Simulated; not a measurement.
# Band gap of InSe (layers cut from the bulk crystal) from density functionals to GW, part 2 of 2

Wanted: a ladder of band gaps for InSe (layers cut from the bulk crystal), from density functionals to G0W0.

Density functionals, hybrids and G0W0, plane waves, PAW. Known limits of the many-body steps: finite bands, screening cutoff and k mesh; no spin-orbit coupling in G0W0; d shells not analysed; screening cutoff under 40 eV in some runs.

So far. Step 3 (PBE+SOC on the 6×6×1 mesh): Over mesh and listed points the gap is 1.014 eV, from k = (0.067, 0.067, 0.000) to k = Γ. The least direct gap found is 1.063 eV, at k = Γ. On the 6×6×1 mesh alone the same run gives 1.063 eV, so that mesh misses an edge of PBE+SOC: 1.063 − 1.014 = +0.049 eV. PBE+SOC against PBE: 1.014 − 1.031 = −0.017 eV, with the same mesh, set of files (read in its fully relativistic form for the spin-orbit run) and cutoff, and both edges at the same k points.

### 5. G0W0@PBE, 6×6×1 mesh, 947 empty bands, screening to 70 eV

G0W0 replaces the xc potential by a self-energy built once from the orbitals of the start. Levels are corrected in the window of bands that the input names, at points of the mesh.

This step: G0W0 on PBE, plane waves, PAW.

input.yaml reads:

```yaml
crystal:
  lattice:
    - [4.0332661517, 0.0, 0.0]
    - [-2.0166330758, 3.4929109476, 0.0]
    - [0.0, 0.0, 50.6]
  atoms:
    - { symbol: Se, position: [0.3333333333, 0.6666666667, 0.3646777383] }
    - { symbol: In, position: [0.6666666667, 0.3333333333, 0.3901887342] }
    - { symbol: In, position: [0.6666666667, 0.3333333333, 0.4454208876] }
    - { symbol: Se, position: [0.3333333333, 0.6666666667, 0.4708554273] }
    - { symbol: Se, position: [0.6666666667, 0.3333333333, 0.5291778991] }
    - { symbol: In, position: [0.0, 0.0, 0.5545785117] }
    - { symbol: In, position: [0.0, 0.0, 0.6098095269] }
    - { symbol: Se, position: [0.6666666667, 0.3333333333, 0.6353222617] }
  periodic: [true, true, false]
kpoints:
  mp_grid: { grid: [6, 6, 1] }
hamiltonian:
  xc: pbe
scf:
  occupations: { method: fixed }
  convergence: { dr2_threshold: 1.0e-10 }
gw:
  n_empty_bands: 947
  ecut_chi: 70.0
  qp_bands: [v2, c2]
  qp_kpoints: band_edges
  screening: { model: contour_deformation }
```

Launch:

```
dft run input.yaml --threads 3 --pin off --max-ram 92160MiB --backend cuda --events-out ev --progress --plain --runs-dir out --devices 1 --max-vram 13GiB
```

Numbers of over 12 decimals in the logs are rounded to 6 here.

What it wrote:

```text
GPUs: using 1 of 1 available (devices: 1).
[...]
GPU FFT provider: cuFFT
GPU libraries: cuBLAS 13.8.2, cuFFT 12.4.0, cuSOLVER 12.3.4
Crystal: 8 atoms, lattice volume = 712.845 Å³
Basis set: ecut = 420 eV, 13993 PW (Γ)
Bands: 70, of which v1, the nominal top of the filled ones, is band 58 counted from 1 (57 counted from 0)
Symmetry: 6 space group operations
[...]
k-points: 7 of 36 (time reversal used)
[...]
1    60     -3.3197   -10.8064    -3.2356   -14.5866  0.7570    -2.7669    -2.7751  root
[...]
6    57     -7.0696   -14.8472     1.4051   -12.7910  0.7453    -7.7340    -7.7207  root
     6    58     -6.9049   -15.4781     1.5238   -13.3415  0.7432    -7.5294    -7.5177  root
     6    59     -3.4910    -7.1473    -3.1792   -10.5523  0.7737    -3.2641    -3.2651  root
     6    60     -3.4041    -7.0168    -3.1717   -10.4014  0.7729    -3.1902    -3.1912  root
[key lines of the parts left out:]
SCF converged after 15 iterations
Free energy (F): -44271.801362 eV
Fermi energy:    -5.677785 eV
```

The job ended after 86 s (1 × NVIDIA H100 80GB HBM3 (shared by 6 runs) with 3 threads of AMD EPYC 7R13 (Zen 3), shared host; peak memory 4.2 GiB; 2 min of CPU time).

Numbers from this step:

| Item | Value |
| --- | --- |
| bands summed | 1005 |
| plane waves in the screening matrix | 951 |
| G0W0 gap over the corrected points | 1.884 eV |
| k of the valence top | 0, 0, 0 |
| k of the conduction bottom | 0, 0, 0 |
| starting gap on the mesh | 1.083 eV |
| Z at the valence top | 0.7490 |
| Z at the conduction bottom | 0.7741 |
| least direct G0W0 gap over the corrected points | 1.884 eV |

Over 6 of 7 irreducible mesh points the G0W0 gap is 1.884 eV, direct, at k = Γ. The PBE gap of this run on the mesh is 1.083 eV. Other states bound it: the two that bound the G0W0 gap lie 1.097 eV apart in PBE, so state for state the correction is 1.884 − 1.097 = +0.787 eV, while gap against gap it is 1.884 − 1.083 = +0.801 eV.

### 6. The ladder

Each gap is the least one over the points named; times are wall times on shared hosts, not benchmarks. A G0W0 time includes the run's own self-consistent start. Runs with listed points see these and the mesh alone, so an edge that moves elsewhere is missed. Rows marked * are further runs, not shown as steps, whose inputs differ from the G0W0 step on the same start in the columns given; solver thresholds can differ too.

```csv
level,mesh,"files, cutoff","bands summed, screening",points,gap (eV),valence top,conduction bottom,least direct gap (eV),time
PBE,6×6×1,"soft_2 PAW, 420 eV",-,mesh and path,1.031,"(0.067, 0.067, 0.000)",Γ,1.097,7.1 s
PBE+SOC,6×6×1,"soft_2 PAW, 420 eV",-,mesh and listed points,1.014,"(0.067, 0.067, 0.000)",Γ,1.063,8.9 s
HSE06,6×6×1,"soft_2 PAW, 420 eV",-,mesh and listed points,1.758,"(0.067, 0.067, 0.000)",Γ,1.792,76 s
G0W0@PBE*,6×6×1,"soft_2 PAW, 420 eV","437, 38 eV",6 of 7 irreducible mesh points,1.870,Γ,Γ,1.870,48 s
G0W0@PBE,6×6×1,"soft_2 PAW, 420 eV","1005, 70 eV",6 of 7 irreducible mesh points,1.884,Γ,Γ,1.884,86 s
```

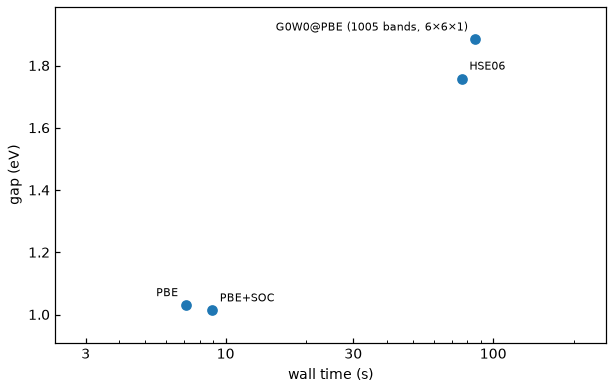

Gap against wall time for the runs shown as steps.

### 7. Summary of results

| Item | Value |
| --- | --- |
| PBE, over mesh and path | 1.031 eV |
| PBE+SOC, over mesh and listed points | 1.014 eV |
| HSE06, over mesh and listed points | 1.758 eV |
| G0W0@PBE (1005 bands, 6×6×1), over 6 of 7 irreducible mesh points | 1.884 eV |
| known limits | finite bands, screening cutoff and k mesh; no spin-orbit coupling in G0W0; d shells not analysed; screening cutoff under 40 eV in some runs |

In words: The rows run from 1.014 eV (PBE+SOC) to 1.884 eV (G0W0@PBE (1005 bands, 6×6×1)). They differ in bands and screening cutoff of G0W0 and the points over which the gap was sought as well as in level, so only pairs that share these are like for like. PBE+SOC against PBE: 1.014 − 1.031 = −0.017 eV, with the same mesh, set of files (read in its fully relativistic form for the spin-orbit run) and cutoff, and both edges at the same k points. The spin-orbit run sees mesh and listed points alone, so its gap is an upper bound: the coupling can move an edge off these points, the more so as this crystal has no centre of inversion, and the change over the zone, its sign included where it is small, is not known. HSE06 against PBE: 1.758 − 1.031 = +0.727 eV, with the same mesh, files and cutoff, and both edges at the same k points. G0W0@PBE (1005 bands, 6×6×1) moves the gap of its own start on the mesh by 1.884 − 1.083 = +0.801 eV, with other states at the edges (they lie 1.097 eV apart at the start). Over mesh and path, PBE puts the valence top at k = (0.067, 0.067, 0.000), where no G0W0 correction was computed. The G0W0 gap over the whole zone is therefore not known from this run; at its settings it can only be equal to or under the 1.884 eV found, and no correction is carried over from another point. For the start itself the gap is 1.031 eV over mesh and path and 1.083 eV on the mesh of the G0W0 run. What spin-orbit coupling does to the G0W0 levels was not computed, so no sum with the G0W0 gap is formed. For G0W0@PBE: from 437 bands and 38 eV to 1005 bands and 70 eV the gap moves by 1.884 − 1.870 = +0.014 eV; bands and screening cutoff rise together, so their parts are not told apart. Two runs can't test a law of convergence, so the limit is not known. The G0W0 runs are scalar-relativistic. One-shot GW is known to converge slowly in bands for compounds with shallow d shells. The cell holds In; the filling of the d shell and its place against the gap were not analysed here. No pair of G0W0 runs that differ in the mesh alone is shown (6×6×1 is a supercell whose nearest images lie 24 Å apart), so the error from the mesh is not known here. G0W0 is shown with one set of atomic data (soft_2 PAW), so the error from the files is not known here. A screening cutoff under 40 eV is crude: G0W0@PBE with 437 bands at 38 eV.

[Paths, hosts, dates, memory and timing lines, banners, echoed tables and standing remarks are left out of the program output.]

[Logs are printed without paths, hosts, clocks, repeated set-up lines and the standing remarks that a program may print on its own settings, such as how far it seeks lower states.]

[Runs of the session that timed out or met a known fault of the program may be left out.]

[Cells called generated may have been cut or substituted from an entry of the Crystallography Open Database or the Materials Project.]

[Hosts, paths, dates, database ids (printed as entryN), source tags and the programs' standing remarks are cut or masked in the printed files.]
